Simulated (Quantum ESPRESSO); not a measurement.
# Cr3Te4: spin-resolved density of states

Wanted: the exchange-split electronic structure of Cr3Te4.

Calculated with Quantum ESPRESSO 7.5; LDA with U = 3.5 eV on Cr d (ortho-atomic projectors); plane waves with GBRV 1.5 LDA potentials, no spin-orbit coupling.

### Step 1. The starting structure

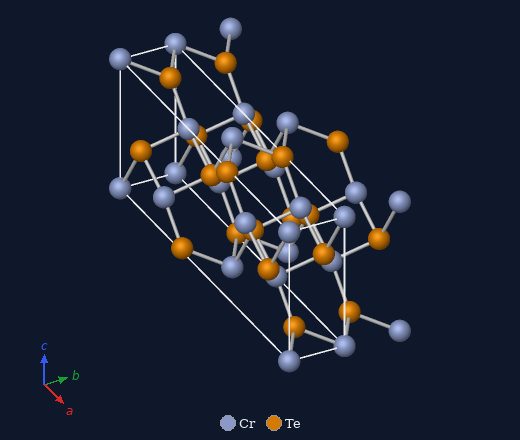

Start, viewed from a free direction; chromium light blue, tellurium orange. 1×2×1 cells are drawn. This picture shows the conventional cell, with its axes. Some periodic images of atoms are drawn too.

The cell comes from Materials Project 2023-11-01, a database of computed structures, and need not be the stable phase.

### Step 2. The magnetic state

This state came out lowest in a comparison of starts that is told elsewhere.

Contents of pw.in:

```
&CONTROL
  calculation = 'scf'
  prefix = 'pwscf'
  outdir = './tmp'
  pseudo_dir = './pseudo'
  disk_io = 'low'
/
&SYSTEM
  ibrav = 0
  celldm(1) = 8
  nat = 7
  ntyp = 2
  ecutwfc = 40
  ecutrho = 280
  nbnd = 53
  occupations = 'smearing'
  smearing = 'fd'
  degauss = 0.00367493
  nspin = 2
  starting_magnetization(1) = 0.2143
  starting_magnetization(2) = 0
/
&ELECTRONS
  conv_thr = 1.4d-08
  electron_maxstep = 150
  mixing_beta = 0.3
/
ATOMIC_SPECIES
Cr     51.9961 cr_lda_v1.5.uspp.F.UPF
Te    127.6000 te_lda_v1.uspp.F.UPF
CELL_PARAMETERS alat
   1.6832492465851   -0.4727373927783    0.0000000000000
   1.6832492465851    0.4727373927783    0.0000000000000
  -0.7761745805561    0.0000000000000    1.4557316848981
ATOMIC_POSITIONS crystal
Cr      0.0000000000    0.0000000000    0.0000000000
Cr      0.7406675000    0.7406675000    0.7228504200
Cr      0.2593325000    0.2593325000    0.2771495800
Te      0.6333312700    0.6333312700    0.9733652000
Te      0.3666687300    0.3666687300    0.0266348000
Te      0.8773875200    0.8773875200    0.5478417500
Te      0.1226124800    0.1226124800    0.4521582500
K_POINTS automatic
6 6 6 0 0 0
HUBBARD {ortho-atomic}
U Cr-3d 3.5000
```

On the command line:

```bash
$ OMP_NUM_THREADS=1 mpirun -n 4 pw.x -nk 4 -in pw.in > pw.out
```

The log of the run:

```text
Program PWSCF v.7.5 starts

     Message from routine setup:
     using ibrav=0 with symmetry is DISCOURAGED, use correct ibrav instead

     K-points division:     npool     =       4
     Subspace diagonalization in iterative solution of the eigenvalue problem:

     bravais-lattice index     =            0
     lattice parameter (alat)  =       8.0000  a.u.
     unit-cell volume          =    1186.1775 (a.u.)^3
     number of atoms/cell      =            7
     number of atomic types    =            2
     number of electrons       =        66.00
     number of Kohn-Sham states=           53
     kinetic-energy cutoff     =      40.0000  Ry
     charge density cutoff     =     280.0000  Ry
     scf convergence threshold =      1.4E-08
     mixing beta               =       0.3000
     number of iterations used =            8  plain     mixing
     Exchange-correlation= SLA  PZ   NOGX NOGC
                           (   1   1   0   0   0   0   0)
     Hubbard projectors: ortho-atomic
     Hubbard parameters of DFT+U (Dudarev formulation) in eV:
     U(Cr-3d) =  3.5000

     Internal variables: lda_plus_u =T, lda_plus_u_kind = 0

     Internal variables: orbital_resolved =F, hub_pot_fix =F, apply_U = F

     celldm(1)=   8.000000  celldm(2)=   0.000000  celldm(3)=   0.000000
     celldm(4)=   0.000000  celldm(5)=   0.000000  celldm(6)=   0.000000

     crystal axes: (cart. coord. in units of alat)
               a(1) = (   1.683249  -0.472737   0.000000 )
               a(2) = (   1.683249   0.472737   0.000000 )
               a(3) = (  -0.776175   0.000000   1.455732 )

     reciprocal axes: (cart. coord. in units 2 pi/alat)
               b(1) = (  0.297045 -1.057670  0.158380 )
               b(2) = (  0.297045  1.057670  0.158380 )
               b(3) = ( -0.000000  0.000000  0.686940 )

     PseudoPot. # 1 for Cr read from file:
     cr_lda_v1.5.uspp.F.UPF
     Pseudo is Ultrasoft + core correction, Zval = 14.0

     PseudoPot. # 2 for Te read from file:
     te_lda_v1.uspp.F.UPF
     Pseudo is Ultrasoft + core correction, Zval =  6.0

     atomic species   valence    mass     pseudopotential
     Cr               14.00    51.99610     Cr( 1.00)
     Te                6.00   127.60000     Te( 1.00)

     Starting magnetic structure
     atomic species   magnetization
     Cr              0.214
     Te              0.000

      4 Sym. Ops., with inversion, found

   Cartesian axes

     site n.     atom                  positions (alat units)
         1        Cr     tau(   1) = (   0.0000000   0.0000000   0.0000000  )
         2        Cr     tau(   2) = (   1.9323979   0.0000000   1.0522763  )
         3        Cr     tau(   3) = (   0.6579260  -0.0000000   0.4034554  )
         4        Te     tau(   4) = (   1.3766074  -0.0000000   1.4169586  )
         5        Te     tau(   5) = (   1.2137165   0.0000000   0.0387731  )
         6        Te     tau(   6) = (   2.5285029   0.0000000   0.7975106  )
         7        Te     tau(   7) = (   0.0618210  -0.0000000   0.6582211  )

     number of k points=    68  Fermi-Dirac smearing, width (Ry)=  0.0037
                       cart. coord. in units 2pi/alat
        k(    1) = (   0.0000000   0.0000000   0.0000000), wk =   0.0046296
        k(    2) = (   0.0000000   0.0000000   0.1144900), wk =   0.0092593
        k(    3) = (   0.0000000   0.0000000   0.2289799), wk =   0.0092593
        k(    4) = (   0.0000000   0.0000000  -0.3434699), wk =   0.0046296
        k(    5) = (   0.0495074   0.1762783   0.0263966), wk =   0.0185185
        [... 63 further k-points ...]

     Dense  grid:    93851 G-vectors     FFT dimensions: (  75,  75,  72)

     Smooth grid:    40581 G-vectors     FFT dimensions: (  60,  60,  54)

     Check: negative core charge=   -0.000001
     Generating pointlists ...
     new r_m :   0.2654 (alat units)  2.1229 (a.u.) for type    1
     new r_m :   0.2654 (alat units)  2.1229 (a.u.) for type    2

     Initial potential from superposition of free atoms

     starting charge      62.9992, renormalised to      66.0000

     negative rho (up, down):  1.712E-03 1.100E-03

     STARTING HUBBARD OCCUPATIONS:

     =================== HUBBARD OCCUPATIONS ===================
     ------------------------ ATOM    1 ------------------------
     Tr[ns(  1)] (up, down, total) =   3.40000  0.00000  3.40000
     Atomic magnetic moment for atom   1 =   3.40000
     [... lines left out ...]
     ------------------------ ATOM    2 ------------------------
     Tr[ns(  2)] (up, down, total) =   3.40000  0.00000  3.40000
     Atomic magnetic moment for atom   2 =   3.40000
     [... lines left out ...]
     ------------------------ ATOM    3 ------------------------
     Tr[ns(  3)] (up, down, total) =   3.40000  0.00000  3.40000
     Atomic magnetic moment for atom   3 =   3.40000
     [... lines left out ...]
     Number of occupied Hubbard levels =   10.2000

     Atomic wfc used for Hubbard projectors are orthogonalized

     Starting wfcs are   46 randomized atomic wfcs +    7 random wfcs

     Self-consistent Calculation

     iteration #  1     ecut=    40.00 Ry     beta= 0.30
     Davidson diagonalization with overlap
     ethr =  1.00E-02,  avg # of iterations =  5.9

     =================== HUBBARD OCCUPATIONS ===================
     ------------------------ ATOM    1 ------------------------
     Tr[ns(  1)] (up, down, total) =   3.58460  0.23074  3.81534
     Atomic magnetic moment for atom   1 =   3.35386
     [... lines left out ...]
     ------------------------ ATOM    2 ------------------------
     Tr[ns(  2)] (up, down, total) =   3.58225  0.26108  3.84332
     Atomic magnetic moment for atom   2 =   3.32117
     [... lines left out ...]
     ------------------------ ATOM    3 ------------------------
     Tr[ns(  3)] (up, down, total) =   3.58225  0.26108  3.84332
     Atomic magnetic moment for atom   3 =   3.32117
     [... lines left out ...]
     Number of occupied Hubbard levels =   11.5020

     negative rho (up, down):  8.323E-04 2.733E-03

     total energy              =    -631.58211436 Ry
     estimated scf accuracy    <       2.22632969 Ry

     total magnetization       =     9.96 Bohr mag/cell
     absolute magnetization    =    10.72 Bohr mag/cell

     iteration #  2     ecut=    40.00 Ry     beta= 0.30
     Davidson diagonalization with overlap
     ethr =  3.37E-03,  avg # of iterations =  2.0

     negative rho (up, down):  5.615E-05 3.318E-03

     total energy              =    -632.04192314 Ry
     estimated scf accuracy    <       1.15322626 Ry

     total magnetization       =    10.44 Bohr mag/cell
     absolute magnetization    =    12.72 Bohr mag/cell

     [... further iterations left out ...]

     iteration # 14     ecut=    40.00 Ry     beta= 0.30
     Davidson diagonalization with overlap
     ethr =  1.71E-10,  avg # of iterations =  2.0

     negative rho (up, down):  0.000E+00 1.013E-02

     total energy              =    -632.21821244 Ry
     estimated scf accuracy    <       0.00000003 Ry

     total magnetization       =    10.10 Bohr mag/cell
     absolute magnetization    =    13.29 Bohr mag/cell

     iteration # 15     ecut=    40.00 Ry     beta= 0.30
     Davidson diagonalization with overlap
     ethr =  5.02E-11,  avg # of iterations =  2.2

     negative rho (up, down):  0.000E+00 1.013E-02

     Magnetic moment per site  (integrated on atomic sphere of radius R)
     atom   1 (R=0.265)  charge= 12.4682  magn=  3.6828
     atom   2 (R=0.265)  charge= 12.4790  magn=  3.5521
     atom   3 (R=0.265)  charge= 12.4790  magn=  3.5521
     atom   4 (R=0.265)  charge=  3.2541  magn= -0.2379
     atom   5 (R=0.265)  charge=  3.2541  magn= -0.2379
     atom   6 (R=0.265)  charge=  3.2558  magn= -0.2819
     atom   7 (R=0.265)  charge=  3.2558  magn= -0.2819

     End of self-consistent calculation

     =================== HUBBARD OCCUPATIONS ===================
     ------------------------ ATOM    1 ------------------------
     Tr[ns(  1)] (up, down, total) =   4.33215  0.28392  4.61607
     Atomic magnetic moment for atom   1 =   4.04823
     [... lines left out ...]
     ------------------------ ATOM    2 ------------------------
     Tr[ns(  2)] (up, down, total) =   4.23238  0.34533  4.57772
     Atomic magnetic moment for atom   2 =   3.88705
     [... lines left out ...]
     ------------------------ ATOM    3 ------------------------
     Tr[ns(  3)] (up, down, total) =   4.23238  0.34533  4.57772
     Atomic magnetic moment for atom   3 =   3.88705
     [... lines left out ...]
     Number of occupied Hubbard levels =   13.7715

     Number of k-points >= 100: set verbosity='high' to print the bands.

     the Fermi energy is     7.9731 ev

!    total energy              =    -632.21821245 Ry
     estimated scf accuracy    <       0.00000001 Ry
     smearing contrib. (-TS)   =      -0.00156255 Ry
     internal energy E=F+TS    =    -632.21664989 Ry

     The total energy is F=E-TS. E is the sum of the following terms:
     one-electron contribution =    -397.02290693 Ry
     hartree contribution      =     219.90238317 Ry
     xc contribution           =    -124.82002750 Ry
     ewald contribution        =    -330.59677602 Ry
     Hubbard energy            =       0.32067738 Ry

     total magnetization       =    10.10 Bohr mag/cell
     absolute magnetization    =    13.29 Bohr mag/cell

     convergence has been achieved in  15 iterations

=------------------------------------------------------------------------------=
   JOB DONE.
=------------------------------------------------------------------------------=
```

The job ended after 4.2 min (4 MPI ranks of Intel Xeon Platinum 8488C (Sapphire Rapids), shared host; peak memory 1.5 GiB; 17 min of CPU time).

Spin moment in the atom's sphere by atom:

```tsv
atom	spin moment in the atom's sphere (μB)
Cr1	3.68
Cr2	3.55
Cr3	3.55
Te4	-0.24
Te5	-0.24
Te6	-0.28
Te7	-0.28
```

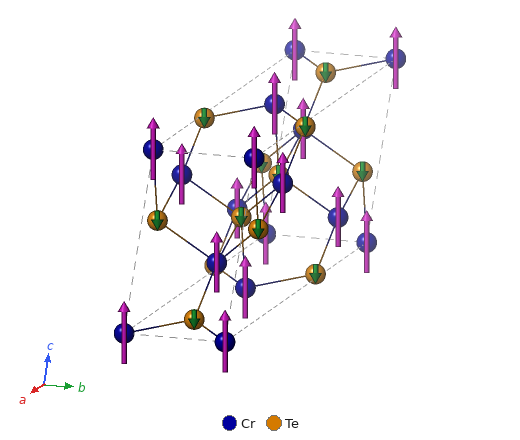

Spin moment in the atom's sphere as arrows, the longest 3.68 μB. Up and down stand for the sign. Arrows give size and sign along the axis of quantisation, drawn up and down the page. Each arrow also spans its atom, so small moments look longer than they are. The two directions have two colours. Some periodic images of atoms are drawn too.

Read from the output:

| Quantity | Value |
| --- | --- |
| smearing term TS | 0.02126 eV |
| magnetization | 10.10 μB |
| absolute magnetization | 13.29 μB |
| final state | ferromagnetic |

[end of part 1 of 2]

[Logs and program files are shortened in this print: banners, set-up blocks, solver, clock and traceback lines can be left out without a mark of their own.]

[Logs are printed without paths, hosts, clocks, repeated set-up lines and the standing remarks that a program may print on its own settings, such as how far it seeks lower states.]

[Hosts, paths, dates, database ids (printed as entryN), source tags and the programs' standing remarks are cut or masked in the printed files.]

[Where a cell is said to come from a database of computed structures, the database is the Materials Project.]
